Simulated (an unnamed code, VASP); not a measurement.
**CdSe (Cadmoselite): VASP beside the unnamed code**

Wanted: the spread between two codes on one cell, functional and k mesh.

Program: the unnamed code. Level of theory: plane waves, with VASP 6.6.1 beside it; single point at PBEsol. Results are calculated unless marked as measured.

### 1. Set-up

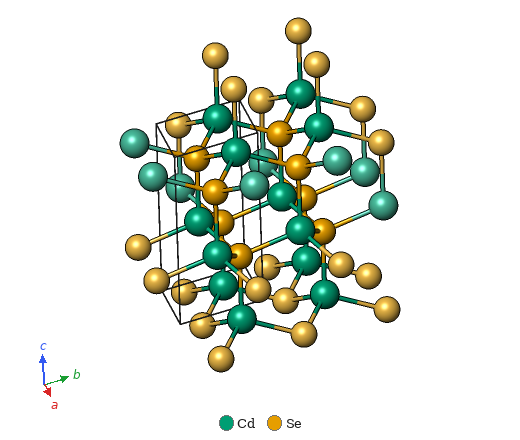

Start, viewed slightly off an axis; cadmium teal, selenium orange. 2×2×1 cells are drawn. Some periodic images of atoms are drawn too.

### 2. The unnamed code: single point, PBEsol

The unnamed code runs on its default PAW (the set named soft_2) files.

With cell and atoms fixed, the geometry can't cause a difference; cores, projectors, grids and the points listed under the comparison can.

Input file input.yaml:

```yaml
crystal:
  lattice:
    - [4.299, 0.0, 0.0]
    - [-2.1495, 3.7230432109, 0.0]
    - [0.0, 0.0, 7.01]
  atoms:
    - { symbol: Cd, position: [0.6666666667, 0.3333333333, 0.5] }
    - { symbol: Cd, position: [0.3333333333, 0.6666666667, 0.0] }
    - { symbol: Se, position: [0.6666666667, 0.3333333333, 0.87679] }
    - { symbol: Se, position: [0.3333333333, 0.6666666667, 0.37679] }
hamiltonian:
  xc: pbesol
  pseudopotentials: { kind: paw }
kpoints:
  mp_grid: { grid: [6, 6, 4] }
scf:
  occupations: { method: gaussian, width: 0.05 }
  n_extra_bands: 5
output:
  forces: true
  stress: true
  eigenvalues: true
```

Command:

```
> dft run input.yaml --threads 2 --pin off --max-ram 4608MiB --backend cpu --events-out ev --progress --plain --runs-dir out
```

Numbers of over 12 decimals in the logs are rounded to 6 here.

What it wrote:

```text
scf.n_extra_bands = 5 over 36 filled bands (N_el = 72.0): the run solves 41 bands
Engine: dft, aarch64-unknown-linux-gnu
Pseudopotentials: kind: paw
Pseudopotential: Cd, paw, valence charge 20, recommended cutoff 420 eV (normal), Cd.paw
Pseudopotential: Se, paw, valence charge 16, recommended cutoff 420 eV (normal), Se.paw
Functional definition: PBEsol
  exchange = pbesol_x
  correlation = pbesol_c
Crystal: 4 atoms, lattice volume = 112.198 Å³
Basis set: ecut = 420 eV, 2189 PW (Γ), exchange–correlation on 60×60×96 points (8 copies of the dense FFT grid, shifted against one another)
Bands: 41, of which v1, the nominal top of the filled ones, is band 36 counted from 1 (35 counted from 0)
Symmetry: 12 space group operations
Space group: P63mc (ITA 186), of the structure as read, at distance tolerance 4.8e-5 Å
k-points: 21 of 144 (time reversal used)
Non-local potential: Cd, projectors of the file, l = 0: 3, l = 1: 2, l = 2: 2, l = 3: 1
Non-local potential: Se, projectors of the file, l = 0: 2, l = 1: 2, l = 2: 3, l = 3: 1
PAW form: soft (Blöchl's): semilocal exchange-correlation on the pseudo side does not see the compensation charge
PAW frozen core: Cd, regenerated for the run's functional, and the local potential with it (the file was generated under x = pbe(κ = 0.804, μ = 0.219515), c = pbe(β = 0.066725))
PAW frozen core: Se, regenerated for the run's functional, and the local potential with it (the file was generated under x = pbe(κ = 0.804, μ = 0.219515), c = pbe(β = 0.066725))
PAW one-centre angular grid: Cd, 590 points (default); XC on 64 Gauss nodes
PAW one-centre angular grid: Se, 590 points (default); XC on 64 Gauss nodes
Initial density: superposition of atomic densities (neutral atoms: chi_scale 0, normalization atom), corrected by the library's trained network
Initial wavefunctions: pseudopotential atomic-orbital guess
Functional: x = pbesol(κ = 0.804, μ = 0.123457), c = pbesol(β = 0.046)
SCF iter   1: F=—  HF=-27218.817323 eV  |F-HF|=—  |Δ(HF+E_count)|=         —  Δρ=4.18e-3  dr2=2.32e-2  ethr=1.77e-3  ⟨swp⟩=6.0  Hψ=2999  notcnv=0
preconditioner: auto → Resta (q_TF=auto, 2.534 Å⁻¹)  ε∞=4.7  [insulator: Δε(μ)=0.508 eV  Ē_g=10.969 eV  σ=0.050 eV  W_gap=1.00  n_scr=34 (ndim 8)  ℏωp=21.0 eV  f_vac=0.200  D(μ)=0.00/eV (n_scr^D=0)  ε∞_Penn≈4.7]
SCF iter   2: F=—  HF=-27218.811616 eV  |F-HF|=—  |Δ(HF+E_count)|=   5.71e-3  Δρ=1.64e-3  dr2=4.60e-3  ethr=3.22e-5  ⟨swp⟩=2.0  Hψ=1442  notcnv=0  defer=19
SCF iter   3: F=—  HF=-27218.810775 eV  |F-HF|=—  |Δ(HF+E_count)|=   8.41e-4  Δρ=5.45e-4  dr2=5.24e-4  ethr=6.39e-6  ⟨swp⟩=2.0  Hψ=1144  notcnv=0  defer=19
SCF iter   4: F=—  HF=-27218.810907 eV  |F-HF|=—  |Δ(HF+E_count)|=   1.33e-4  Δρ=1.80e-4  dr2=5.49e-5  ethr=7.28e-7  ⟨swp⟩=2.0  Hψ=1218  notcnv=0  defer=19
SCF iter   5: F=—  HF=-27218.811002 eV  |F-HF|=—  |Δ(HF+E_count)|=   9.41e-5  Δρ=7.91e-5  dr2=8.11e-6  ethr=7.63e-8  ⟨swp⟩=2.1  Hψ=1238  notcnv=0  defer=19
SCF iter   6: F=—  HF=-27218.811009 eV  |F-HF|=—  |Δ(HF+E_count)|=   7.02e-6  Δρ=2.71e-5  dr2=9.27e-7  ethr=1.13e-8  ⟨swp⟩=2.0  Hψ=1469  notcnv=0  defer=19
SCF iter   7: F=-27218.811011 eV  HF=-27218.811011 eV  |F-HF|=1.46e-7  |Δ(HF+E_count)|=   2.07e-6  Δρ=5.42e-6  dr2=5.40e-8  ethr=1.39e-10  ⟨swp⟩=7.1  Hψ=3822  notcnv=0
SCF 1 converged in 7 iterations: F = -27218.811011 eV  dr2 = 5.40e-8
  greatest PAW one-centre occupation: 1.000 electrons in one spin orbital (limit 2), on the Cd atom at site 1 (counted from 0), in its partial waves of l = 0
SCF converged after 7 iterations
Free energy (F): -27218.811011 eV
Harris-Foulkes:  -27218.811011 eV  (|F-HF|=1.46e-7)
Internal energy: -27218.811011 eV  (E = F + TS)
E sigma→0 (E₀):  -27218.811011 eV
Fermi energy:    7.663286 eV
--- Per-component energies (eV) ---
  E_band       = -1786.871475
  E_kinetic    = 1247.278475
  E_local      = -12769.497246  (includes V_loc(G=0)·N_el)
  E_nonlocal   = -1112.130406
  E_hartree    = 6064.528473
  E_xc         = -557.172243
  E_vxc        = -637.744341  (∫ρ·V_xc dr)
  E_paw        = -11763.648508  (= ΣΔE_a)
  E_vpaw       = -643.838322  (= ΣTr[D̂ρ^β])
  E_aug_tail   = -0.001176  (compensation charges beyond the density's cutoff)
  E_ewald      = -8330.869200
  E_core_change = 2.700820  (= ΣΔE_core)
  E_smearing   = -0.000000  (= −TS)
  E_closure    = 0.000000  (closes the sum)
  Σ components = -27218.811011   (vs F -27218.811011, Δ=0.00e0)
--- Forces (eV/Å), atoms counted from 1 ---
  atom   1  Cd    -0.00000000     0.00000000     0.02995674
  atom   2  Cd    -0.00000000    -0.00000000     0.02995674
  atom   3  Se     0.00000000     0.00000000    -0.02993051
  atom   4  Se     0.00000000    -0.00000000    -0.02993051
  max |Σ_I F_I| component: 5.25e-5 eV/Å
--- Stress (GPa, compression-positive) ---
        0.223939      -0.000000       0.000000
        0.000000       0.223939       0.000000
        0.000000       0.000000       0.044115
  P = ⅓ Tr σ = 0.1640 GPa (1.640 kbar)
--- Band table (eV; the first three rows and the last of 21) ---
  k-point 0: bands = [... 32 lower, 6.6143, 7.3431, 7.3875, 7.3875, 7.9360, 9.4780, 13.1805, 13.1805, ... 1 higher]
  k-point 1: bands = [... 32 lower, 6.7191, 6.7191, 7.2647, 7.2647, 9.0218, 9.5743, 13.0189, 13.2689, ... 1 higher]
  k-point 2: bands = [... 32 lower, 6.9830, 6.9830, 6.9830, 6.9830, 9.6633, 9.6633, 13.1272, 13.1272, ... 1 higher]
  k-point 20: bands = [... 32 lower, 4.8957, 4.8957, 6.2528, 6.2528, 11.0705, 11.0705, 13.0903, 13.0903, ... 1 higher]
```

It took 7.8 s on 2 threads of Arm Neoverse N1, shared host; peak memory 0.36 GiB; 15 s of CPU time.

Reading the cycles: dr2 is the Hartree energy of the density residual (eV), the measure of convergence; HF is the Harris–Foulkes estimate of the energy, which meets the free energy F at convergence.

The run ends at a pressure of 0.16 GPa, with forces up to 0.030 eV/Å.

### 3. VASP: single point, PBEsol

The same cell, functional, mesh and smearing now go to VASP, with its own data sets and cutoff.

Lines of VASP's logs that name or quote its potential files are left out.

Input file INCAR:

```
SYSTEM = CdSe
PREC = Accurate
ENCUT = 400
EDIFF = 1E-05
NELM = 100
ISMEAR = 0
SIGMA = 0.05
LREAL = .FALSE.
ALGO = Normal
GGA = PS
NBANDS = 24
LORBIT = 11
LWAVE = .FALSE.
LCHARG = .FALSE.
KPAR = 8
```

Input file POSCAR:

```
CdSe
1.0
    4.2990000000      0.0000000000      0.0000000000
   -2.1495000000      3.7230432109      0.0000000000
    0.0000000000      0.0000000000      7.0100000000
Cd Se
2 2
Direct
    0.6666666667      0.3333333333      0.5000000000
    0.3333333333      0.6666666667      0.0000000000
    0.6666666667      0.3333333333      0.8767900000
    0.3333333333      0.6666666667      0.3767900000
```

Input file KPOINTS:

```
Automatic mesh
0
Gamma
6 6 4
0 0 0
```

The projector-augmented-wave data sets are Cd and Se (PBE family, release 64).

Command:

```
> mpirun -np 8 vasp_std
```

What it wrote:

```text
[banner, memory and clock lines left out]
running    8 mpi-ranks, on    1 nodes
 distrk:  each k-point on    1 cores,    8 groups
 distr:  one band on    1 cores,    1 groups

 POSCAR found type information on POSCAR CdSe
 POSCAR found :  2 types and       4 ions
|                                                                             |
|           W    W    AA    RRRRR   N    N  II  N    N   GGGG   !!!           |
|           W    W   A  A   R    R  NN   N  II  NN   N  G    G  !!!           |
|           W    W  A    A  R    R  N N  N  II  N N  N  G       !!!           |
|           W WW W  AAAAAA  RRRRR   N  N N  II  N  N N  G  GGG   !            |
|           WW  WW  A    A  R   R   N   NN  II  N   NN  G    G                |
|           W    W  A    A  R    R  N    N  II  N    N   GGGG   !!!           |
|                                                                             |
|     For optimal performance we recommend to set                             |
|       NCORE = 2 up to number-of-cores-per-socket                            |
|     NCORE specifies how many cores store one orbital (NPAR=cpu/NCORE).      |
|     This setting can greatly improve the performance of VASP for DFT.       |
|     The default, NCORE=1 might be grossly inefficient on modern             |
|     multi-core architectures or massively parallel machines. Do your        |
|     Unfortunately you need to use the default for GW and RPA                |
|     calculations (for HF NCORE is supported but not extensively tested      |
|     yet).                                                                   |
|                                                                             |

|                                                                             |
|               ----> ADVICE to this user running VASP <----                  |
|                                                                             |
|     You enforced a specific xc type in the INCAR file but a different       |
|     [... a line on the potential file left out ...]
|     I HOPE YOU KNOW WHAT YOU ARE DOING!                                     |
|                                                                             |

 LDA part: xc-table for (Slater+PW92), standard interpolation
 POSCAR, INCAR and KPOINTS ok, starting setup
 FFT: planning ... GRIDC
 FFT: planning ... GRID_SOFT
 FFT: planning ... GRID
 WAVECAR not read
 entering main loop
       N       E                     dE             d eps       ncg     rms          rms(c)
DAV:   1     0.202767688127E+03    0.20277E+03   -0.15021E+04  1016   0.110E+03
DAV:   2    -0.367555267960E+01   -0.20644E+03   -0.20105E+03  1240   0.297E+02
DAV:   3    -0.130422418078E+02   -0.93667E+01   -0.93459E+01  1128   0.654E+01
DAV:   4    -0.131042244632E+02   -0.61983E-01   -0.61962E-01  1232   0.512E+00
DAV:   5    -0.131046707822E+02   -0.44632E-03   -0.44631E-03  1144   0.393E-01    0.854E+00
DAV:   6    -0.123825811211E+02    0.72209E+00   -0.15233E+00  1280   0.130E+01    0.680E+00
DAV:   7    -0.123452611033E+02    0.37320E-01   -0.52850E-01  1160   0.393E+00    0.282E+00
DAV:   8    -0.123411394798E+02    0.41216E-02   -0.60533E-02  1072   0.266E+00    0.359E-01
DAV:   9    -0.123405176536E+02    0.62183E-03   -0.84658E-03  1224   0.115E+00    0.112E-01
DAV:  10    -0.123405479992E+02   -0.30346E-04   -0.80659E-04  1096   0.314E-01    0.630E-02
DAV:  11    -0.123406108462E+02   -0.62847E-04   -0.18206E-04  1136   0.975E-02    0.244E-02
DAV:  12    -0.123405961675E+02    0.14679E-04   -0.77898E-05  1152   0.979E-02    0.840E-03
DAV:  13    -0.123405987158E+02   -0.25483E-05   -0.11581E-05   904   0.190E-02
   1 F= -.12340599E+02 E0= -.12340599E+02  d E =-.332086E-13
```

Parts of OUTCAR (step 3):

```text
ion  position               nearest neighbor table
   1  0.667  0.333  0.500-   4 2.63   4 2.63   4 2.63   3 2.64
   2  0.333  0.667  0.000-   3 2.63   3 2.63   3 2.63   4 2.64
   3  0.667  0.333  0.877-   2 2.63   2 2.63   2 2.63   1 2.64
   4  0.333  0.667  0.377-   1 2.63   1 2.63   1 2.63   2 2.64

  LATTYP: Found a hexagonal cell.
 ALAT       =     4.2990000000
 C/A-ratio  =     1.6306117702

 Subroutine GETGRP returns: Found 12 space group operations
 (whereof  6 operations were pure point group operations)

The static configuration has the point symmetry C_3v.
 The point group associated with its full space group is C_6v.

 Found     21 irreducible k-points:

   k-points           NKPTS =     21   k-points in BZ     NKDIM =     21   number of bands    NBANDS=     24

   dimension x,y,z NGX =    28 NGY =   28 NGZ =   48
   dimension x,y,z NGXF=    56 NGYF=   56 NGZF=   96

   ENCUT  =  400.0 eV  29.40 Ry    5.42 a.u.   7.01  7.01 11.43*2*pi/ulx,y,z

   NELECT =      36.0000    total number of electrons

 k-points in reciprocal lattice and weights: Automatic mesh
   0.00000000  0.00000000  0.00000000       0.007
   0.16666667  0.00000000  0.00000000       0.042
   0.33333333  0.00000000  0.00000000       0.042
   0.50000000  0.00000000  0.00000000       0.021
   0.16666667  0.16666667  0.00000000       0.042
   0.33333333  0.16666667  0.00000000       0.083
   0.33333333  0.33333333  0.00000000       0.014
   0.00000000  0.00000000  0.25000000       0.014
   0.16666667  0.00000000  0.25000000       0.083
[...]
0.33333333  0.16666667  0.50000000       0.083
   0.33333333  0.33333333  0.50000000       0.014

 average (electrostatic) potential at core
       1 -39.8686       2 -39.8686       3 -56.4029       4 -56.4029

 E-fermi :   1.0809

 k-point     1 :       0.0000    0.0000    0.0000
  band No.  band energies     occupation
    ...
     14       0.0635      2.00000
     15       0.0635      2.00000
     16       0.7960      2.00000
     17       0.8401      2.00000
     18       0.8401      2.00000
     19       1.3876      0.00000
     20       2.9232      0.00000
     21       6.6135      0.00000
     22       6.6135      0.00000
     23       6.9020      0.00000
    ...

 k-point     2 :       0.1667    0.0000    0.0000
  band No.  band energies     occupation
    ...
     14      -1.0101      2.00000
     15      -0.6099      2.00000
     16      -0.2652      2.00000
     17       0.5850      2.00000
     18       0.6402      2.00000
     19       2.7510      0.00000
     20       3.9020      0.00000
     21       5.9807      0.00000
     22       6.9811      0.00000
     23       6.9919      0.00000
    ...

 k-point     3 :       0.3333    0.0000    0.0000
  band No.  band energies     occupation
    ...
     14      -2.2797      2.00000
     15      -1.8616      2.00000
     16      -0.8143      2.00000
     17      -0.0270      2.00000
     18       0.2472      2.00000
     19       3.7473      0.00000
     20       4.1783      0.00000
     21       5.8036      0.00000
     22       6.5861      0.00000
     23       7.2755      0.00000
    ...

  Total        0.1429224      0.1429224      0.0125213      0.0000000      0.0000000      0.0000000
  in kB        2.0409258      2.0409258      0.1788041      0.0000000      0.0000000      0.0000000
  external PRESSURE =       1.4202186 kB  Pullay stress =       0.0000000 kB

  energy-cutoff  :      400.00
  volume of cell :      112.20
      direct lattice vectors                 reciprocal lattice vectors
     4.299000000  0.000000000  0.000000000     0.232612235  0.134298737  0.000000000
    -2.149500000  3.723043211  0.000000000     0.000000000  0.268597473  0.000000000
     0.000000000  0.000000000  7.010000000     0.000000000  0.000000000  0.142653352

 POSITION                                       TOTAL-FORCE (eV/Angst)
 -----------------------------------------------------------------------------------
      2.14950      1.24101      3.50500         0.000000     -0.000000      0.032167
     -0.00000      2.48203      0.00000        -0.000000      0.000000      0.032167
      2.14950      1.24101      6.14630         0.000000     -0.000000     -0.032167
     -0.00000      2.48203      2.64130         0.000000     -0.000000     -0.032167
 -----------------------------------------------------------------------------------
    total drift:                               -0.000000      0.000000     -0.000223

  FREE ENERGIE OF THE ION-ELECTRON SYSTEM (eV)
  ---------------------------------------------------
  free  energy   TOTEN  =       -12.3405987158 eV

  energy  without entropy=      -12.3405987158  energy(sigma->0) =      -12.34059872

 total charge
# of ion       s       p       d       tot
------------------------------------------
    1        0.448   0.319   9.547  10.314
    2        0.448   0.319   9.547  10.314
    3        1.445   2.381   0.023   3.849
    4        1.445   2.381   0.023   3.849
--------------------------------------------------
tot          3.786   5.401  19.140  28.326

[... 3 further parts left out ...]
```

The run ends at a pressure of 0.14 GPa, with forces up to 0.032 eV/Å.

### 4. Differences

Known differences besides the PAW data sets themselves: the data sets hold 72 valence electrons in the unnamed code (default PAW (the set named soft_2) files) and 36 in VASP; the cutoff is 420 eV in the unnamed code and 400 eV in VASP; the unnamed code makes its cores anew for this functional, VASP keeps those of its PBE data sets; VASP leaves aspherical gradient terms in its spheres out (LASPH is not set), the unnamed code keeps them. Total energies have different zeros and are not compared.

Both answers:

```
              quantity  unnamed  VASP  difference
        pressure (GPa)    0.16   0.14       +0.02
gap on the k mesh (eV)   0.548  0.547      +0.001
```

At this near-relaxed geometry the largest component of a force difference is 2 meV/Å. The unnamed code's pressure holds a Pulay correction of 0.03 GPa; VASP's holds none.

### 5. Summary of results

| Property | Result |
| --- | --- |
| difference in gap on the k mesh (single point, PBEsol) | 9.9e-4 eV |

**Reading.** The difference in gap on the k mesh is 9.9e-4 eV (single point, PBEsol), within the 0.08 eV picked in this series as the mark of a large difference. 1 further run on this material is not shown. How closely two codes agree says nothing of how well the functional describes the real material.

[Lines on the potential files, build, host, timing and source positions are cut from VASP's logs without a mark.]

[Logs are printed without paths, hosts, clocks, repeated set-up lines and the standing remarks that a program may print on its own settings, such as how far it seeks lower states.]

[Hosts, paths, dates, database ids (printed as entryN), source tags and the programs' standing remarks are cut or masked in the printed files.]
